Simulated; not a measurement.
# Fermi-contact shifts in MgV2O5

How far does V shift the 25Mg and 17O resonances of MgV2O5 at 340 K?

Main program and level: unnamed code; DFT, PBEsol+U, plane-wave PAW, default files (PAW set soft_2), collinear spin, scalar-relativistic.

## 1. The structure

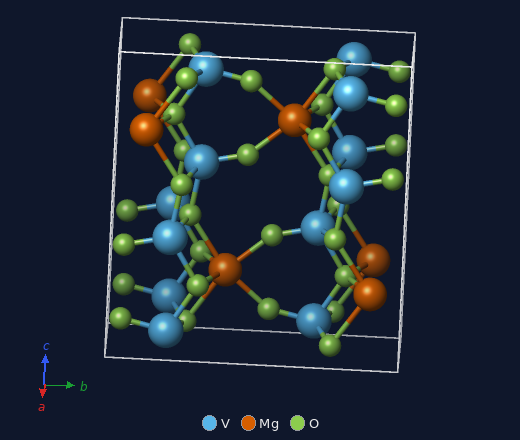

Start, viewed slightly off an axis; vanadium blue, magnesium orange, oxygen green. This picture shows the conventional cell, with its axes. Some periodic images of atoms are drawn too.

Structure file:

```cif
data_structure
_symmetry_space_group_name_H-M 'Cmcm'
_symmetry_Int_Tables_number 63
_cell_length_a 3.7248
_cell_length_b 10.1953
_cell_length_c 11.2105
_cell_angle_alpha 90.000
_cell_angle_beta 90.000
_cell_angle_gamma 90.000
_cell_volume 425.72
loop_
_atom_site_label
_atom_site_type_symbol
_atom_site_symmetry_multiplicity
_atom_site_Wyckoff_symbol
_atom_site_fract_x
_atom_site_fract_y
_atom_site_fract_z
_atom_site_occupancy
V1 V 8 f 0.00000 0.20382 0.40215 1
Mg1 Mg 4 c 0.00000 0.10599 0.75000 1
O1 O 8 f 0.50000 0.45228 0.62931 1
O2 O 8 f 0.00000 0.23440 0.92405 1
O3 O 4 c 0.00000 0.30545 0.25000 1
```

The cell is a computed entry of the Materials Project; it need not be the form that is stable at ambient conditions. The atoms were relaxed beforehand at this level of theory at fixed cell, with all moments parallel.

## 2. Saturated spin state

With all V moments parallel, the spin density at each nucleus is that of the fully magnetised paramagnet. A Hubbard U holds the open shell closer to the ion than the plain functional does, which changes how much spin reaches the ligands.

Contents of input.yaml:

```yaml
crystal:
  lattice:
    - [1.862401, -5.097647, 0.0]
    - [1.862401, 5.097647, 0.0]
    - [0.0, 0.0, 11.210488]
  atoms:
    - { symbol: V, position: [0.7961787147, 0.2038212853, 0.9021492346], spin: 1.0 }
    - { symbol: V, position: [0.2038212853, 0.7961787147, 0.0978507654], spin: 1.0 }
    - { symbol: V, position: [0.2038212853, 0.7961787147, 0.4021492346], spin: 1.0 }
    - { symbol: V, position: [0.7961787147, 0.2038212853, 0.5978507654], spin: 1.0 }
    - { symbol: Mg, position: [0.8940136859, 0.1059863141, 0.25] }
    - { symbol: Mg, position: [0.1059863141, 0.8940136859, 0.75] }
    - { symbol: O, position: [0.047721096, 0.952278904, 0.1293147559] }
    - { symbol: O, position: [0.952278904, 0.047721096, 0.8706852441] }
    - { symbol: O, position: [0.047721096, 0.952278904, 0.3706852441] }
    - { symbol: O, position: [0.952278904, 0.047721096, 0.6293147559] }
    - { symbol: O, position: [0.7655978864, 0.2344021136, 0.424052647] }
    - { symbol: O, position: [0.2344021136, 0.7655978864, 0.575947353] }
    - { symbol: O, position: [0.2344021136, 0.7655978864, 0.924052647] }
    - { symbol: O, position: [0.7655978864, 0.2344021136, 0.075947353] }
    - { symbol: O, position: [0.6945468576, 0.3054531424, 0.75] }
    - { symbol: O, position: [0.3054531424, 0.6945468576, 0.25] }
magnetization:
  spin_polarized: true
kpoints:
  mp_grid: { grid: [6, 6, 2] }
scf:
  lower_state_search: "off"
  occupations: { method: fermi_dirac, width: 0.02 }
hamiltonian:
  xc: pbesol
  hubbard: [{ species: V, l: d, u_eff: 3.25 }]
output:
  efg:
    contact_densities: true
    quadrupole_moments_barn: { V: -0.052, Mg: 0.1994, O: -0.02558 }
  forces: false
  write_density: true
  write_potential: true
  elf: true
  volumetric_format: npy
```

Command:

```
> dft run input.yaml --threads 4 --pin off --max-ram 8192MiB --backend cpu --events-out ev --progress --plain --runs-dir out
```

Numbers of over 12 decimals in the logs are rounded to 6 here.

Log:

```text
[a pick of lines, long numbers rounded; other set-up, energy and force rows are left out]
Functional definition: PBEsol
Crystal: 16 atoms, lattice volume = 212.862 Å³
Basis set: ecut = 420 eV, 4163 PW (Γ)
Symmetry: 8 space group operations
Magnetic group: BNS 63.457 (UNI 555), of the structure as read, at distance tolerance 6.0e-5 Å
k-points: 26 of 72
Functional: x = pbesol(κ = 0.804, μ = 0.123457), c = pbesol(β = 0.046)
SCF iter   1: F=—  HF=-20976.557532 eV  |F-HF|=—  |Δ(HF+E_count)|=         —  Δρ=6.24e-2 (↑6.24e-2 ↓3.64e-2)  dr2=2.28e1  dr2_m=1.17e0  M=4.000 μB ∫|m|=6.067 μB  β_m=1.00  ethr=3.10e-3  ⟨swp⟩=6.0  Hψ=16151  notcnv=0  defer=38
preconditioner: auto → Resta (q_TF=auto, 2.519 Å⁻¹)  ε∞=7.0  [insulator: Δε(μ)=0.393 eV  Ē_g=9.557 eV  σ=0.020 eV  W_gap=1.00  n_scr=56 (ndim 8)  ℏωp=23.3 eV  f_vac=0.070  D(μ)=0.00/eV (n_scr^D=0)  ε∞_Penn≈7.0]
SCF iter   2: F=—  HF=-20975.863529 eV  |F-HF|=—  |Δ(HF+E_count)|=   6.94e-1  Δρ=2.84e-2 (↑2.84e-2 ↓2.37e-2)  dr2=5.28e0  dr2_m=4.50e-2  M=4.000 μB ∫|m|=5.770 μB  β_m=0.30  ethr=3.10e-3  ⟨swp⟩=2.9  Hψ=8464  notcnv=0  defer=552
SCF iter   3: F=—  HF=-20976.072175 eV  |F-HF|=—  |Δ(HF+E_count)|=   2.09e-1  Δρ=1.88e-2 (↑1.88e-2 ↓1.61e-2)  dr2=2.87e0  dr2_m=2.29e-2  M=4.000 μB ∫|m|=5.794 μB  β_m=0.30  ethr=3.10e-3  ⟨swp⟩=2.3  Hψ=5542  notcnv=0  defer=552
SCF iter   4: F=—  HF=-20975.858110 eV  |F-HF|=—  |Δ(HF+E_count)|=   2.14e-1  Δρ=8.13e-3 (↑7.54e-3 ↓8.13e-3)  dr2=3.96e-1  dr2_m=1.67e-2  M=4.000 μB ∫|m|=5.667 μB  β_m=0.30  ethr=2.17e-3  ⟨swp⟩=2.4  Hψ=8186  notcnv=0  defer=557
SCF iter   5: F=—  HF=-20976.097007 eV  |F-HF|=—  |Δ(HF+E_count)|=   2.39e-1  Δρ=7.95e-3 (↑7.95e-3 ↓4.17e-3)  dr2=2.94e-1  dr2_m=2.01e-2  M=4.000 μB ∫|m|=5.492 μB  β_m=0.30  ethr=3.00e-4  ⟨swp⟩=2.3  Hψ=6220  notcnv=0  defer=619
SCF iter   6: F=—  HF=-20976.211596 eV  |F-HF|=—  |Δ(HF+E_count)|=   1.15e-1  Δρ=3.67e-3 (↑3.67e-3 ↓2.94e-3)  dr2=4.71e-2  dr2_m=1.08e-2  M=4.000 μB ∫|m|=5.467 μB  β_m=0.30  ethr=2.23e-4  ⟨swp⟩=2.2  Hψ=5520  notcnv=0  defer=626
SCF iter   7: F=—  HF=-20976.298110 eV  |F-HF|=—  |Δ(HF+E_count)|=   8.65e-2  Δρ=3.09e-3 (↑1.41e-3 ↓3.09e-3)  dr2=2.15e-2  dr2_m=6.46e-3  M=4.000 μB ∫|m|=5.436 μB  β_m=0.30  ethr=3.57e-5  ⟨swp⟩=2.2  Hψ=6203  notcnv=0  defer=630
SCF iter   8: F=—  HF=-20976.343021 eV  |F-HF|=—  |Δ(HF+E_count)|=   4.49e-2  Δρ=2.96e-3 (↑2.96e-3 ↓1.06e-3)  dr2=1.16e-2  dr2_m=6.88e-3  M=4.000 μB ∫|m|=5.362 μB  β_m=0.30  ethr=1.63e-5  ⟨swp⟩=2.5  Hψ=6957  notcnv=0  defer=630
SCF iter   9: F=—  HF=-20976.361206 eV  |F-HF|=—  |Δ(HF+E_count)|=   1.82e-2  Δρ=1.67e-3 (↑1.67e-3 ↓1.42e-3)  dr2=5.77e-4  dr2_m=4.47e-3  M=4.000 μB ∫|m|=5.333 μB  β_m=0.30  ethr=8.76e-6  ⟨swp⟩=2.1  Hψ=5602  notcnv=0  defer=630
SCF iter  10: F=—  HF=-20976.371999 eV  |F-HF|=—  |Δ(HF+E_count)|=   1.08e-2  Δρ=1.34e-3 (↑1.26e-3 ↓1.34e-3)  dr2=1.30e-4  dr2_m=3.24e-3  M=4.000 μB ∫|m|=5.300 μB  β_m=0.30  ethr=4.37e-7  ⟨swp⟩=2.1  Hψ=7129  notcnv=0  defer=630
[...]
SCF iter  12: F=—  HF=-20976.385437 eV  |F-HF|=—  |Δ(HF+E_count)|=   8.03e-3  Δρ=1.05e-3 (↑3.67e-4 ↓1.05e-3)  dr2=4.02e-3  dr2_m=2.79e-4  M=4.000 μB ∫|m|=5.166 μB  β_m=0.56  ethr=9.84e-8  ⟨swp⟩=3.1  Hψ=9150  notcnv=0  defer=628
SCF iter  13: F=—  HF=-20976.385037 eV  |F-HF|=—  |Δ(HF+E_count)|=   4.00e-4  Δρ=4.49e-4 (↑4.49e-4 ↓2.44e-4)  dr2=1.31e-4  dr2_m=2.28e-4  M=4.000 μB ∫|m|=5.142 μB  β_m=0.78  ethr=9.84e-8  ⟨swp⟩=2.4  Hψ=8028  notcnv=0  defer=632
SCF iter  14: F=—  HF=-20976.385331 eV  |F-HF|=—  |Δ(HF+E_count)|=   2.93e-4  Δρ=1.28e-4 (↑1.17e-4 ↓1.28e-4)  dr2=7.54e-5  dr2_m=8.35e-6  M=4.000 μB ∫|m|=5.109 μB  β_m=0.68  ethr=9.84e-8  ⟨swp⟩=2.2  Hψ=6489  notcnv=0  defer=632
SCF iter  15: F=—  HF=-20976.385267 eV  |F-HF|=—  |Δ(HF+E_count)|=   6.35e-5  Δρ=4.74e-5 (↑4.74e-5 ↓3.31e-5)  dr2=7.47e-6  dr2_m=1.19e-6  M=4.000 μB ∫|m|=5.102 μB  β_m=0.69  ethr=5.71e-8  ⟨swp⟩=2.0  Hψ=6265  notcnv=0  defer=632
SCF iter  16: F=—  HF=-20976.385269 eV  |F-HF|=—  |Δ(HF+E_count)|=   1.55e-6  Δρ=2.21e-5 (↑2.21e-5 ↓8.90e-6)  dr2=4.97e-7  dr2_m=3.29e-7  M=4.000 μB ∫|m|=5.101 μB  β_m=0.84  ethr=5.66e-9  ⟨swp⟩=2.0  Hψ=5665  notcnv=0  defer=632
SCF iter  17: F=—  HF=-20976.385271 eV  |F-HF|=—  |Δ(HF+E_count)|=   1.94e-6  Δρ=1.27e-5 (↑1.27e-5 ↓9.70e-6)  dr2=6.77e-7  dr2_m=4.20e-8  M=4.000 μB ∫|m|=5.101 μB  β_m=0.81  ethr=3.76e-10  ⟨swp⟩=2.2  Hψ=7071  notcnv=0  defer=632
SCF iter  18: F=-20976.385271 eV  HF=-20976.385271 eV  |F-HF|=4.15e-8  |Δ(HF+E_count)|=   1.49e-7  Δρ=5.33e-6 (↑5.33e-6 ↓3.83e-6)  dr2=8.68e-8  dr2_m=1.76e-8  M=4.000 μB ∫|m|=5.101 μB  β_m=0.89  ethr=7.58e-11  ⟨swp⟩=7.7  Hψ=16872  notcnv=0
iter 19 met the thresholds in force, and the SCF goes on: an eigenvalue changes by 0.22 meV, over its tolerance of 0.07 meV (output.eigenvalues, Limitations)
SCF iter  19: F=-20976.385271 eV  HF=-20976.385271 eV  |F-HF|=1.65e-8  |Δ(HF+E_count)|=   6.04e-8  Δρ=2.38e-6 (↑2.38e-6 ↓1.27e-6)  dr2=2.01e-8  dr2_m=2.30e-9  M=4.000 μB ∫|m|=5.101 μB  β_m=0.92  ethr=6.58e-11  ⟨swp⟩=1.0  Hψ=10990  notcnv=0
SCF iter  20: F=-20976.385271 eV  HF=-20976.385271 eV  |F-HF|=2.23e-9  |Δ(HF+E_count)|=   2.28e-9  Δρ=8.65e-7 (↑8.65e-7 ↓4.65e-7)  dr2=2.79e-9  dr2_m=2.13e-10  M=4.000 μB ∫|m|=5.101 μB  ethr=1.52e-11  ⟨swp⟩=1.1  Hψ=11395  notcnv=0
SCF 1 converged in 20 iterations: F = -20976.385271 eV  dr2 = 2.79e-9
SCF converged after 20 iterations
an eigenvalue changed by more than its tolerance at an iteration that met the thresholds in force, so the SCF went on 1 time: the last check found none over its tolerance
Magnetization: 4.0000 μB (68.0000 up, 64.0000 down)
Absolute magnetization: 5.1093 μB (∫|ρ↑−ρ↓|, with the PAW one-centre terms)
Per-site moments (μB) at R_I (Å): [(0.716300, 0.672419), (0.716300, 0.672419), (0.716300, 0.672419), (0.716300, 0.672419), (0.00210629, 0.853762), (0.00210629, 0.853762), (-0.083392, 0.672419), (-0.083392, 0.672419), (-0.083392, 0.672419), (-0.083392, 0.672419), (-0.011038, 0.813924), (-0.011038, 0.813924), (-0.011038, 0.813924), (-0.011038, 0.813924), (0.00367834, 0.823239), (0.00367834, 0.823239)]
Free energy (F): -20976.385271 eV
Fermi energy:    6.924979 eV
--- PAW observables at the nuclei: V_zz in 10²¹ V/m², potentials from the cell's mean, atoms counted from 1 ---
  atom   1  V  V_zz =    +7.002965   η = 0.1637   by run symmetry: allowed   C_q = -8.8052 MHz
            electrostatic potential = -2685.859367 V   contact ρ = 65846.788139 e/Å³   contact ρ_s (e/Å³): all electrons -0.830684, valence +1.016531
  atom   2  V  V_zz =    +7.002965   η = 0.1637   by run symmetry: allowed   C_q = -8.8052 MHz
            electrostatic potential = -2685.859367 V   contact ρ = 65846.788139 e/Å³   contact ρ_s (e/Å³): all electrons -0.830684, valence +1.016531
  atom   3  V  V_zz =    +7.002965   η = 0.1637   by run symmetry: allowed   C_q = -8.8052 MHz
            electrostatic potential = -2685.859367 V   contact ρ = 65846.788139 e/Å³   contact ρ_s (e/Å³): all electrons -0.830684, valence +1.016531
  atom   4  V  V_zz =    +7.002965   η = 0.1637   by run symmetry: allowed   C_q = -8.8052 MHz
            electrostatic potential = -2685.859367 V   contact ρ = 65846.788139 e/Å³   contact ρ_s (e/Å³): all electrons -0.830684, valence +1.016531
  atom   5  Mg V_zz =    +0.766033   η = 0.7996   by run symmetry: allowed   C_q = +3.6934 MHz
            electrostatic potential = -1100.911919 V   contact ρ = 7761.413820 e/Å³   contact ρ_s (e/Å³): all electrons +0.187844, valence +0.186543
  atom   6  Mg V_zz =    +0.766033   η = 0.7996   by run symmetry: allowed   C_q = +3.6934 MHz
            electrostatic potential = -1100.911919 V   contact ρ = 7761.413820 e/Å³   contact ρ_s (e/Å³): all electrons +0.187844, valence +0.186543
  atom   7  O  V_zz =    -1.080537   η = 0.6862   by run symmetry: allowed   C_q = +0.6683 MHz
            electrostatic potential = -620.403705 V   contact ρ = 2145.797279 e/Å³   contact ρ_s (e/Å³): all electrons -0.107005, valence -0.277999
  atom   8  O  V_zz =    -1.080537   η = 0.6862   by run symmetry: allowed   C_q = +0.6683 MHz
            electrostatic potential = -620.403705 V   contact ρ = 2145.797279 e/Å³   contact ρ_s (e/Å³): all electrons -0.107005, valence -0.277999
  atom   9  O  V_zz =    -1.080537   η = 0.6862   by run symmetry: allowed   C_q = +0.6683 MHz
            electrostatic potential = -620.403705 V   contact ρ = 2145.797279 e/Å³   contact ρ_s (e/Å³): all electrons -0.107005, valence -0.277999
  atom  10  O  V_zz =    -1.080537   η = 0.6862   by run symmetry: allowed   C_q = +0.6683 MHz
            electrostatic potential = -620.403705 V   contact ρ = 2145.797279 e/Å³   contact ρ_s (e/Å³): all electrons -0.107005, valence -0.277999
  atom  11  O  V_zz =    -2.906149   η = 0.7897   by run symmetry: allowed   C_q = +1.7975 MHz
            electrostatic potential = -620.140394 V   contact ρ = 2142.907326 e/Å³   contact ρ_s (e/Å³): all electrons -0.154043, valence -0.174055
  atom  12  O  V_zz =    -2.906149   η = 0.7897   by run symmetry: allowed   C_q = +1.7975 MHz
            electrostatic potential = -620.140394 V   contact ρ = 2142.907326 e/Å³   contact ρ_s (e/Å³): all electrons -0.154043, valence -0.174055
  atom  13  O  V_zz =    -2.906149   η = 0.7897   by run symmetry: allowed   C_q = +1.7975 MHz
            electrostatic potential = -620.140394 V   contact ρ = 2142.907326 e/Å³   contact ρ_s (e/Å³): all electrons -0.154043, valence -0.174055
  atom  14  O  V_zz =    -2.906149   η = 0.7897   by run symmetry: allowed   C_q = +1.7975 MHz
            electrostatic potential = -620.140394 V   contact ρ = 2142.907326 e/Å³   contact ρ_s (e/Å³): all electrons -0.154043, valence -0.174055
  atom  15  O  V_zz =    -4.205100   η = 0.5139   by run symmetry: allowed   C_q = +2.6009 MHz
            electrostatic potential = -620.411626 V   contact ρ = 2142.313471 e/Å³   contact ρ_s (e/Å³): all electrons -0.073714, valence -0.067453
  atom  16  O  V_zz =    -4.205100   η = 0.5139   by run symmetry: allowed   C_q = +2.6009 MHz
            electrostatic potential = -620.411626 V   contact ρ = 2142.313471 e/Å³   contact ρ_s (e/Å³): all electrons -0.073714, valence -0.067453
--- Band table (eV; the first three rows and the last of 52) ---
  k-point 0 ↑: bands = ["-67.6093", "-67.6093", "-58.9970", "-58.9954", "-58.9813", "-58.9793", "-34.5666", "-34.5666", "-34.5626", "-34.5626", "-34.5455", "-34.5455", "-33.3692", "-33.3658", "-33.3373", "-33.3342", "-32.8270", "-32.8202", "-32.8185", "-32.7962", "-32.7660", "-32.7642", "-32.7638", "-32.7323", "-12.5189", "-12.2702", "-11.8325", "-11.4537", "-11.2456", "-11.1645", "-11.1286", "-11.0656", "-10.8872",  [...]
  k-point 1 ↑: bands = ["-67.6093", "-67.6093", "-58.9962", "-58.9962", "-58.9802", "-58.9802", "-34.5666", "-34.5666", "-34.5626", "-34.5626", "-34.5455", "-34.5455", "-33.3676", "-33.3676", "-33.3357", "-33.3357", "-32.8193", "-32.8193", "-32.8152", "-32.8152", "-32.7651", "-32.7651", "-32.7444", "-32.7444", "-12.4199", "-12.4199", "-11.6330", "-11.6330", "-11.1905", "-11.1905", "-11.1009", "-11.1009", "-10.8541",  [...]
  k-point 2 ↑: bands = ["-67.6094", "-67.6093", "-58.9958", "-58.9943", "-58.9822", "-58.9803", "-34.5666", "-34.5666", "-34.5625", "-34.5625", "-34.5469", "-34.5469", "-33.3667", "-33.3634", "-33.3388", "-33.3357", "-32.8340", "-32.8330", "-32.8295", "-32.8094", "-32.7673", "-32.7587", "-32.7584", "-32.7300", "-12.3883", "-12.1526", "-11.7492", "-11.4228", "-11.2390", "-11.1991", "-11.1297", "-11.0670", "-10.8872",  [...]
  k-point 25 ↓: bands = ["-67.6073", "-67.6073", "-57.9392", "-57.9392", "-57.9226", "-57.9226", "-34.5651", "-34.5651", "-34.5610", "-34.5610", "-34.5420", "-34.5420", "-32.8569", "-32.8569", "-32.8235", "-32.8235", "-31.5155", "-31.5155", "-31.5077", "-31.5077", "-31.4584", "-31.4584", "-31.4334", "-31.4334", "-12.3209", "-12.3209", "-11.5573", "-11.5573", "-11.3326", "-11.3326", "-11.1671", "-11.1671", "-10.9965", [...]
Occupation matrices written to <dir>
```

Wall time 32 s (4 threads of Arm Neoverse V2, shared host); peak memory 1.3 GiB.

The cell holds 4.00 μB on 4 V, so S = 0.50. The contact field is B = (2μ₀/3) μB ρ_s, 7.769 T for 1 e/Å³, and A_iso = γB/(2πS) sums over all ions. The valence part leaves out the polarisation of the shells that the files keep in the core (H has none; for Li and Na most or all inner electrons count as valence):

```tsv
site	atom	atoms in cell	links to V	field (T)	valence part (T)	A_iso (MHz)
Mg	5	2	8 V through links of 94 to 103° (8), 137° (2) and 152° (2)	1.46	1.45	-7.61
O(1)	7	4	bonded to 1 V at 1.63 Å	-0.831	-2.16	9.60
O(2)	11	4	bonded to 3 V at 1.97 Å	-1.20	-1.35	13.8
O(3)	15	2	bonded to 2 V at 2.00 Å	-0.573	-0.524	6.61
```

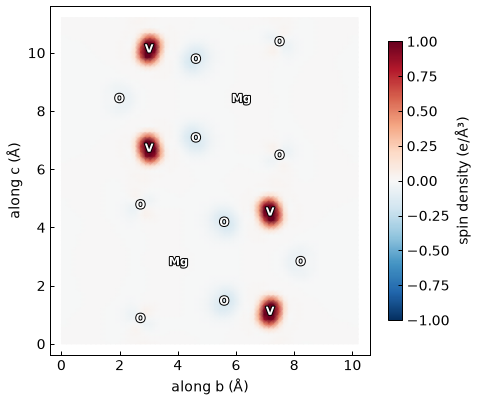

Spin density in the bc plane of the conventional cell at fractional x = 0.500, with atoms of V and Mg and O within 0.2 Å of it.

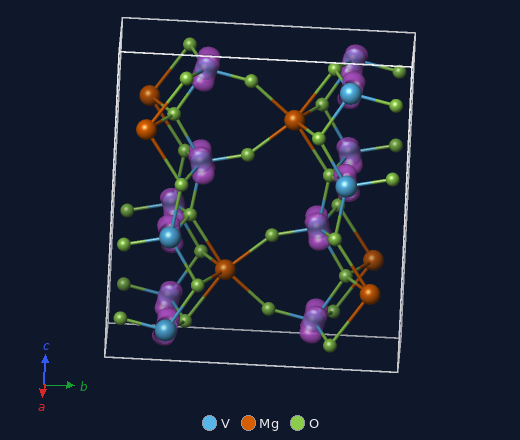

Surface of spin density = 0.34 e/Å³, which holds about 50 % of the integral of its size.

[end of part 1 of 2]

[Logs are printed without paths, hosts, clocks, repeated set-up lines and the standing remarks that a program may print on its own settings, such as how far it seeks lower states.]

[Hosts, paths, dates, database ids (printed as entryN), source tags and the programs' standing remarks are cut or masked in the printed files.]
